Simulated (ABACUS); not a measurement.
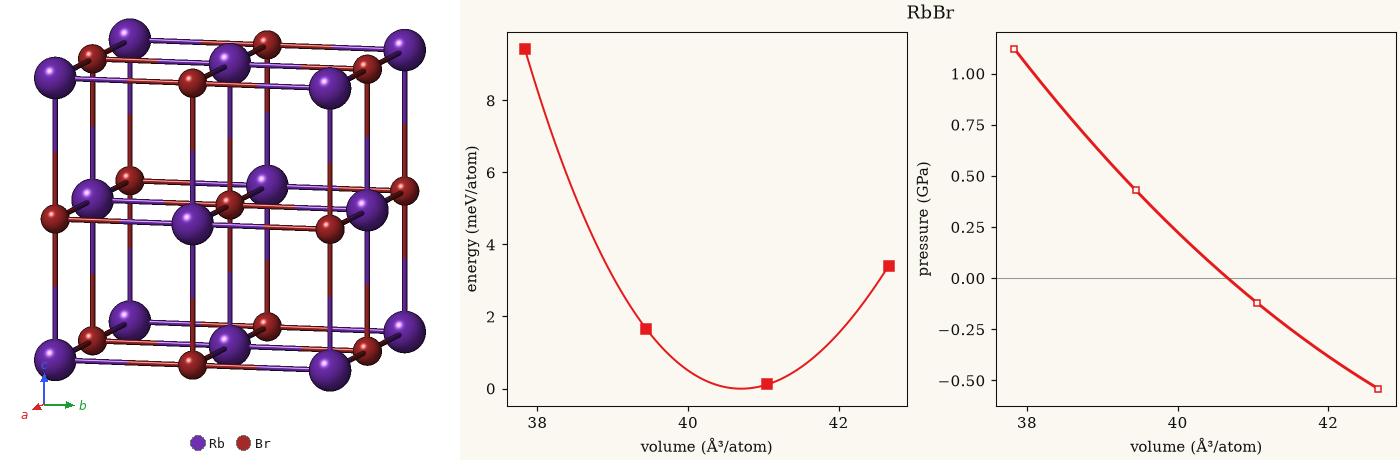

The plot gives the computed energy and pressure against volume for RbBr, space group Fm-3m (No. 225). The conventional cell is drawn beside the plot.

Cell as given: a = 4.847 Å, b = 4.847 Å, c = 4.847 Å, α = 60.00°, β = 60.00°, γ = 60.00°; 2 atoms.

Computed with ABACUS 3.10.1: DFT in plane waves or numerical atomic orbitals with pseudopotentials, no spin polarisation; energies at scaled volumes of the given cell, shape and fractions fixed, counted from the fit's minimum, third-order Birch-Murnaghan fit. Level: WC.

- k mesh: 6×6×6
- occupations: Fermi–Dirac
- smearing width: 0.05 eV
- potentials: SG15 ONCV 1.2 PBE
- wave cutoff: 816.3 eV
- density cutoff: 3265 eV
- program settings: basis pw

### Give the fitted equation-of-state parameters.

A third-order Birch–Murnaghan fit gives V0 = 40.70 Å³/atom, B0 = 12.8 GPa and B′ = 5.3.

### Read off the course of the pressure.

It falls from 1.12 GPa at volume 37.83 Å³/atom to −0.54 GPa at 42.66 Å³/atom, and changes sign near 40.7 Å³/atom.

Timing: 5 timed runs behind this (WC equation of state; inputs of 2 atoms) took 4.4 to 19 s of wall time each (median 4.7 s), on 4 MPI ranks of Intel Xeon Platinum 8488C (Sapphire Rapids). Launch command: `OMP_NUM_THREADS=1 mpirun -np 4 abacus > log`. The hosts were shared with other jobs, which can slow a run.
